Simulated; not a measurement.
**Nudged elastic band, with input and output: Si$_{2}$H$_{7}$F**

Si$_{2}$H$_{7}$F, computed with RKS B3LYP-D4/def2-SVP.

Figures and captions count atoms from 1; the log counts them from 0 in places.

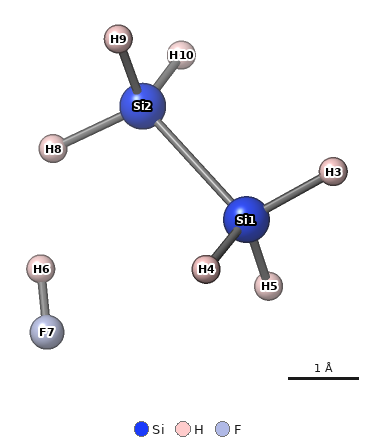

**Figure 1.** The input geometry (ball-and-stick view, seen at a tilt; atoms are numbered from 1 in the order of the input). Bond lengths as drawn: F–H 0.93 Å, H–Si 1.48 to 1.50 Å and Si–Si 2.34 Å.

Input:
```yaml
crystal:
  periodic: [false, false, false]
  atoms:
    - {symbol: Si, position_ang: [-1.160892, 0.241677, -0.685177]}
    - {symbol: Si, position_ang: [0.682283, -1.060786, -0.061536]}
    - {symbol: H, position_ang: [-1.969832, -0.548666, -1.651923]}
    - {symbol: H, position_ang: [-1.991120, 0.556286, 0.504180]}
    - {symbol: H, position_ang: [-0.704992, 1.493888, -1.338592]}
    - {symbol: H, position_ang: [1.095900, 1.270198, 1.401397]}
    - {symbol: F, position_ang: [0.691634, 2.092254, 1.541729]}
    - {symbol: H, position_ang: [1.564669, -0.336009, 0.910097]}
    - {symbol: H, position_ang: [0.258482, -2.315319, 0.612533]}
    - {symbol: H, position_ang: [1.533869, -1.393623, -1.232806]}
basis:
  gaussian: {orbitals: def2-SVP}
hamiltonian: {xc: {name: B3LYP}, dispersion: d4}
neb:
  images: 5
  climbing: true
  max_iterations: 40
  initial_path: linear
  final_atoms:
    - {symbol: Si, position_ang: [-1.595261, 1.395892, -0.409500]}
    - {symbol: Si, position_ang: [1.570023, -1.410266, 0.385387]}
    - {symbol: H, position_ang: [-1.086988, 0.043794, -0.742034]}
    - {symbol: H, position_ang: [-2.922663, 1.304982, 0.242308]}
    - {symbol: H, position_ang: [-1.664828, 2.237487, -1.626878]}
    - {symbol: H, position_ang: [1.510785, -0.078323, 1.036702]}
    - {symbol: F, position_ang: [-0.575679, 2.078491, 0.617033]}
    - {symbol: H, position_ang: [2.772510, -2.145128, 0.854030]}
    - {symbol: H, position_ang: [0.352167, -2.187038, 0.731320]}
    - {symbol: H, position_ang: [1.639934, -1.239991, -1.088467]}
```

Launch command:
```bash
dft run in.yaml --threads 4 --pin off --events-out ev --progress --plain --max-ram 9574MiB
```

Output:
```
Functional definition: B3LYP
  name "B3LYP"
  cite "Stephens, Devlin, Chabalowski & Frisch, J. Phys. Chem. 98, 11623 (1994) doi:10.1021/j100096a001"
  cite "Becke, Phys. Rev. A 38, 3098 (1988) doi:10.1103/PhysRevA.38.3098"
  cite "Lee, Yang & Parr, Phys. Rev. B 37, 785 (1988) doi:10.1103/PhysRevB.37.785"
  cite "Vosko, Wilk & Nusair, Can. J. Phys. 58, 1200 (1980) doi:10.1139/p80-159"
  parameter a0 = 0.2
  parameter ax = 0.72
  parameter ac = 0.81
  exchange = (1 - a0 - ax)*slater_x + ax*b88_x + a0*exact_x
  correlation = (1 - ac)*vwn_rpa_c + ac*lyp_c
876 factors; integrals over basis functions are off by at most 3.2e-4 eV
mean field evaluation 1: about -18578.0738 eV, gradient 3.1e1 eV
mean field evaluation 2: about -18577.3516 eV, gradient 4.1e1 eV
mean field evaluation 4: about -18579.7497 eV, gradient 3.1e-1 eV
mean field evaluation 8: about -18579.7543 eV, gradient 1.8e-2 eV
mean field -18579.75430449 eV, -682.7933768802 hartree, gradient 4.4e-5 eV, S^2 0.000000; 0 other end points of the search recorded, 0 dependent functions left out
the calculation of the forces begins
reference -18579.75455586 eV, -682.7933861178 hartree; 22, 22 occupied and 63, 63 virtual orbitals, 876 factors
871 factors; integrals over basis functions are off by at most 8.8e-4 eV
mean field evaluation 16: about -18580.9955 eV, gradient 2.8e0 eV
mean field -18581.01122936 eV, -682.8395680172 hartree, gradient 4.5e-5 eV, S^2 0.000000; 0 other end points of the search recorded, 0 dependent functions left out
[... from here on the field's lines of each further geometry are left out, up to the last ...]
WARN: NEB end point (image 0): max|allowed force component| = 1.607e-1 eV/Å (the criterion of neb.relax_end_points is 1.000e-2). That is over neb.f_tol: it is no minimum, so the barrier can be far off. Relax it first
WARN: NEB end point (image 6): max|allowed force component| = 6.921e-1 eV/Å (the criterion of neb.relax_end_points is 1.000e-2). That is over neb.f_tol: it is no minimum, so the barrier can be far off. Relax it first
NEB iter   1: max|band force component| = 7.650e0 eV/Å  barrier→ = 6.5945 eV  barrier← = 7.7994 eV  Δτ_max = 0.2000 Å  (161 SCF iters)
NEB iter   2: max|band force component| = 4.464e0 eV/Å  barrier→ = 3.8180 eV  barrier← = 5.0229 eV  Δτ_max = 0.2000 Å  (139 SCF iters)
NEB iter   3: max|band force component| = 1.839e1 eV/Å  barrier→ = 2.4831 eV  barrier← = 3.6880 eV  Δτ_max = 0.1018 Å  (133 SCF iters)
NEB iter   4: max|band force component| = 1.890e0 eV/Å  barrier→ = 2.1639 eV  barrier← = 3.3688 eV  Δτ_max = 0.2000 Å  (123 SCF iters)
NEB iter   5: max|band force component| = 9.420e-1 eV/Å  barrier→ = 1.5303 eV  barrier← = 2.7352 eV  Δτ_max = 0.2000 Å  (120 SCF iters)
NEB iter   6: max|band force component| = 1.656e0 eV/Å  barrier→ = 1.0866 eV  barrier← = 2.2915 eV  Δτ_max = 0.1009 Å  (116 SCF iters)
NEB iter   7: max|band force component| = 5.906e-1 eV/Å  barrier→ = 1.0050 eV  barrier← = 2.2099 eV  Δτ_max = 0.0955 Å  (113 SCF iters)
NEB iter   8: max|band force component| = 8.048e-1 eV/Å  barrier→ = 1.0072 eV  barrier← = 2.2121 eV  CI = image 2  Δτ_max = 0.2000 Å  (115 SCF iters)
NEB iter   9: max|band force component| = 9.427e-1 eV/Å  barrier→ = 1.4010 eV  barrier← = 2.6059 eV  CI = image 2  Δτ_max = 0.1022 Å  (116 SCF iters)
NEB iter  10: max|band force component| = 5.674e-1 eV/Å  barrier→ = 1.5874 eV  barrier← = 2.7924 eV  CI = image 2  Δτ_max = 0.0995 Å  (111 SCF iters)
NEB iter  11: max|band force component| = 1.781e-1 eV/Å  barrier→ = 1.6114 eV  barrier← = 2.8163 eV  CI = image 2  Δτ_max = 0.0650 Å  (116 SCF iters)
NEB iter  12: max|band force component| = 1.994e-1 eV/Å  barrier→ = 1.5994 eV  barrier← = 2.8043 eV  CI = image 2  Δτ_max = 0.0324 Å  (106 SCF iters)
NEB iter  13: max|band force component| = 5.671e-2 eV/Å  barrier→ = 1.5989 eV  barrier← = 2.8038 eV  CI = image 2  Δτ_max = 0.0207 Å  (98 SCF iters)
the calculation of the forces begins
reference -18578.28766083 eV, -682.7394787199 hartree; 22, 22 occupied and 63, 63 virtual orbitals, 876 factors
these checks for a lower state are left out or cut short: stability, starts, cluster_reference, orbital_swaps, neighbouring_geometries, increment
876 factors; integrals over basis functions are off by at most 8.2e-4 eV
mean field -18579.27380672 eV, -682.7757189127 hartree, gradient 7.6e-7 eV, S^2 0.000000; 0 other end points of the search recorded, 0 dependent functions left out
the calculation of the forces begins
reference -18579.27406845 eV, -682.7757285311 hartree; 22, 22 occupied and 63, 63 virtual orbitals, 876 factors
NEB iter  14: max|band force component| = 1.817e-2 eV/Å  barrier→ = 1.5987 eV  barrier← = 2.8036 eV  CI = image 2  CI's point: of a kind that is not told: the force calls were inconclusive, a negative curvature could not be distinguished from the path's own, the only one lies far off the path, or fixed occupations may fill a level only in part  Δτ_max = 0.0000 Å  (765 SCF iters)
```

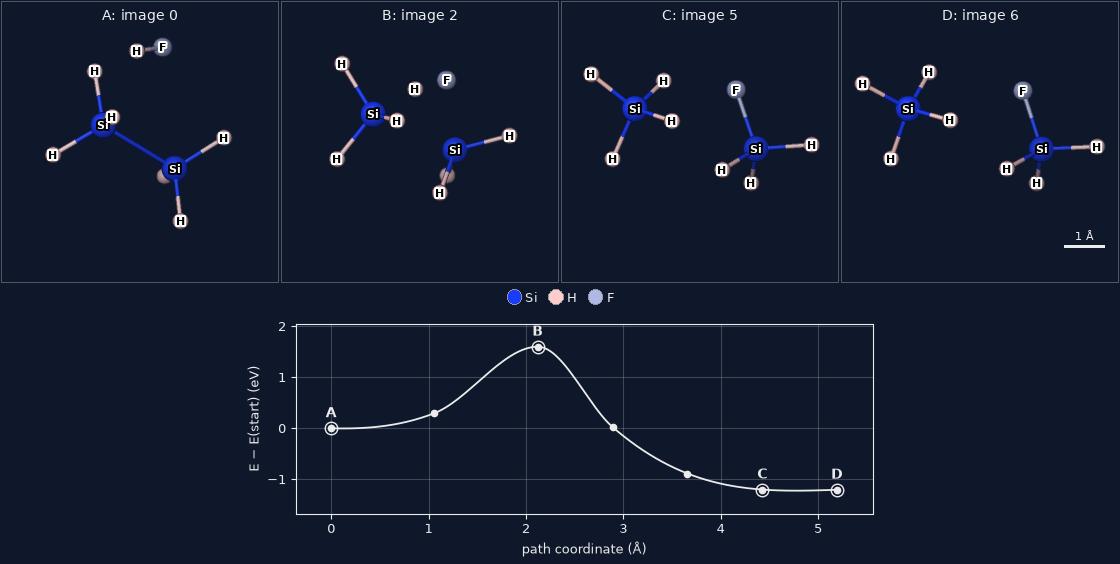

**Figure 2.** Images of the last band (counted from 0; ball-and-stick, seen at a tilt) above the energy along the path; the line is a cubic interpolation that uses the forces. The highest image is number 2, 1.599 eV above the start and 2.804 eV above the end (the climbing image); the end lies 1.205 eV below the start. The path is 5.20 Å long. The band converged in 14 iterations. The end points carry forces over 0.1 eV/Å, so they aren't fully relaxed minima and the barriers are approximate.

```
Total energy: -18578.41554042 eV, -682.7441782082 hartree
Atom 0 at    -0.978972     0.731143    -0.309871 Å, force    -0.006824    -0.013770    -0.011840 eV/Å
Atom 1 at     0.949262    -1.007018     0.150014 Å, force     0.017804     0.005272     0.014961 eV/Å
Atom 2 at    -1.288013    -0.491337    -1.142135 Å, force     0.006943     0.013655     0.011762 eV/Å
Atom 3 at    -2.138587     0.823317     0.610614 Å, force     0.001325     0.001102    -0.001054 eV/Å
Atom 4 at    -0.799203     1.800351    -1.322300 Å, force    -0.000685    -0.000413     0.001832 eV/Å
Atom 5 at     0.541693     0.678906     0.718258 Å, force    -0.010363     0.006928    -0.003781 eV/Å
Atom 6 at     0.112888     1.752868     0.962601 Å, force     0.007225    -0.007731     0.001334 eV/Å
Atom 7 at     2.175658    -0.987539     1.011160 Å, force    -0.010995    -0.000552    -0.007936 eV/Å
Atom 8 at     0.066360    -2.120663     0.591803 Å, force    -0.003445    -0.003123    -0.000835 eV/Å
Atom 9 at     1.358915    -1.180128    -1.270240 Å, force    -0.000986    -0.001368    -0.004442 eV/Å
Dipole moment:    -0.006476    -0.156597    -0.083455 e Å
```

The last band as extended XYZ (Å, eV, eV/Å):
```
10
Properties=species:S:1:pos:R:3:forces:R:3 image=0 energy=-18580.01394
Si   -1.1609    0.2417   -0.6852    0.0164   0.0981   0.0610
Si    0.6823   -1.0608   -0.0615    0.0588  -0.0168   0.0322
H    -1.9698   -0.5487   -1.6519   -0.0526  -0.0480  -0.0606
H    -1.9911    0.5563    0.5042   -0.0457   0.0179   0.0706
H    -0.7050    1.4939   -1.3386    0.0289   0.0721  -0.0373
H     1.0959    1.2702    1.4014    0.1231  -0.1378   0.0145
F     0.6916    2.0923    1.5417   -0.1607   0.0721  -0.0736
H     1.5647   -0.3360    0.9101    0.0145   0.0615   0.0409
H     0.2585   -2.3153    0.6125   -0.0355  -0.0914   0.0399
H     1.5339   -1.3936   -1.2328    0.0528  -0.0276  -0.0875
10
Properties=species:S:1:pos:R:3:forces:R:3 image=1 energy=-18579.71702
Si   -1.0250    0.4347   -0.4921   -0.0317  -0.2134  -0.1298
Si    0.7889   -1.0296    0.0279   -0.1225  -0.0194  -0.0950
H    -1.6375   -0.5552   -1.4175   -0.2625  -0.0358  -0.2000
H    -1.9974    0.7150    0.5997    0.1096  -0.0712   0.0014
H    -0.6988    1.6604   -1.2716    0.0791  -0.0940   0.0461
H     0.7503    1.0752    1.0636    0.1588   0.2869   0.2551
F     0.3619    1.9124    1.2161    0.1949   0.1133   0.1926
H     1.8952   -0.6624    0.9823   -0.2084   0.2244  -0.0315
H     0.1330   -2.2466    0.5785    0.0398  -0.0966  -0.0172
H     1.4294   -1.3040   -1.2870    0.0429  -0.0941  -0.0218
10
Properties=species:S:1:pos:R:3:forces:R:3 image=2 energy=-18578.41528
Si   -0.9790    0.7311   -0.3099   -0.0068  -0.0138  -0.0118
Si    0.9493   -1.0070    0.1500    0.0178   0.0053   0.0150
H    -1.2880   -0.4913   -1.1421    0.0069   0.0137   0.0118
H    -2.1386    0.8233    0.6106    0.0013   0.0011  -0.0011
H    -0.7992    1.8004   -1.3223   -0.0007  -0.0004   0.0018
H     0.5417    0.6789    0.7183   -0.0104   0.0069  -0.0038
F     0.1129    1.7529    0.9626    0.0072  -0.0077   0.0013
H     2.1757   -0.9875    1.0112   -0.0110  -0.0006  -0.0079
H     0.0664   -2.1207    0.5918   -0.0034  -0.0031  -0.0008
H     1.3589   -1.1801   -1.2702   -0.0010  -0.0014  -0.0044
10
Properties=species:S:1:pos:R:3:forces:R:3 image=3 energy=-18579.99004
Si   -1.0937    0.9872   -0.2601   -0.2703   0.6271   0.1287
Si    1.1011   -1.0775    0.2197    0.3527  -0.1714   0.1581
H    -1.0953   -0.3725   -0.9481    0.4534   0.2797   0.4546
H    -2.3167    0.8901    0.5563   -0.4188   0.1657  -0.1228
H    -0.9504    1.8874   -1.4181   -0.3533   0.2148  -0.2202
H     0.6762    0.3009    0.6208    0.3235  -0.9018  -0.2298
F    -0.1262    1.8206    0.8298   -0.5571   0.1562  -0.3081
H     2.3326   -1.1649    1.0298    0.3735  -0.4348   0.0397
H     0.0937   -2.1033    0.6113    0.0563   0.0381   0.0381
H     1.3789   -1.1680   -1.2415    0.0401   0.0265   0.0617
10
Properties=species:S:1:pos:R:3:forces:R:3 image=4 energy=-18580.90003
Si   -1.2859    1.1395   -0.3172   -0.1833   0.1717  -0.0406
Si    1.2626   -1.1713    0.2851    0.1603  -0.1016   0.0600
H    -0.9659   -0.2380   -0.7910    0.1267   0.1295   0.1522
H    -2.5655    1.0329    0.4174   -0.2395   0.1541  -0.1332
H    -1.2311    2.0070   -1.5141   -0.2765   0.1280  -0.0817
H     0.8789    0.1871    0.7043    0.2009  -0.1111   0.0838
F    -0.2551    1.8362    0.7460   -0.1294   0.0089  -0.0859
H     2.5212   -1.4565    1.0140    0.1852  -0.3059  -0.0256
H     0.1814   -2.1333    0.6492    0.0810  -0.0346   0.0308
H     1.4594   -1.2038   -1.1937    0.0746  -0.0389   0.0402
10
Properties=species:S:1:pos:R:3:forces:R:3 image=5 energy=-18581.21479
Si   -1.4579    1.2603   -0.3783   -0.0333   0.0212  -0.0121
Si    1.4297   -1.2741    0.3520    0.0314  -0.0186   0.0125
H    -1.0060   -0.1052   -0.7553   -0.0090   0.0249   0.0060
H    -2.7821    1.1832    0.2901   -0.0396   0.0289  -0.0233
H    -1.4947    2.1266   -1.5841   -0.0483   0.0230  -0.0113
H     1.1529    0.0958    0.8530    0.0515  -0.0176   0.0271
F    -0.3977    1.9091    0.6764   -0.0249   0.0133  -0.0112
H     2.6873   -1.7773    0.9706    0.0303  -0.0601  -0.0090
H     0.2952   -2.1749    0.7080    0.0209  -0.0076   0.0106
H     1.5732   -1.2436   -1.1325    0.0210  -0.0075   0.0108
10
Properties=species:S:1:pos:R:3:forces:R:3 image=6 energy=-18581.21885
Si   -1.6086    1.3742   -0.4302   -0.5282  -0.3751  -0.5397
Si    1.5836   -1.3891    0.4061   -0.0150   0.0222   0.0004
H    -1.0840    0.0246   -0.7472    0.0110  -0.1004  -0.0425
H    -2.9378    1.2751    0.2167   -0.1171  -0.0256   0.0172
H    -1.6818    2.2031   -1.6560   -0.0314   0.0376  -0.1108
H     1.5069   -0.0516    1.0441   -0.0197   0.1004   0.0377
F    -0.6011    2.0780    0.5941    0.6921   0.4340   0.6799
H     2.7919   -2.1062    0.8872    0.0876  -0.0498   0.0362
H     0.3728   -2.1758    0.7542   -0.0842  -0.0544   0.0239
H     1.6583   -1.2325   -1.0690    0.0050   0.0109  -0.1022
```

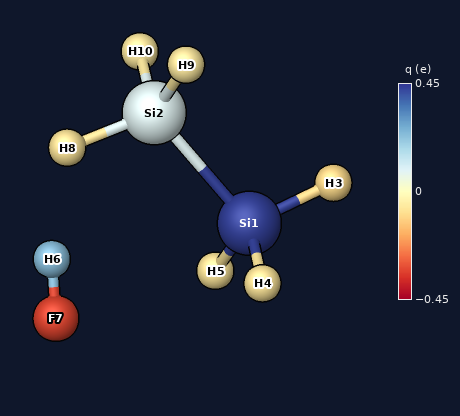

**Figure 3.** Mulliken charges, as the colour of each atom (ball-and-stick view, seen at a tilt; atoms are numbered from 1 in the order of the input). By element: Si +0.08 to +0.43, H −0.10 to +0.23 and F −0.33 e.

Results in brief:

| quantity | value |
| --- | --- |
| outcome | converged |
| highest image above the start | 1.599 eV |
| highest image above the end | 2.804 eV |
| dipole moment (one image of the band) | 0.85 D |
| hardware | 4 threads of Arm Neoverse V1, 23 GiB of memory available, shared host |
| wall time | 77 s (CPU time 4.6 min) |
| peak memory | 0.44 GiB |
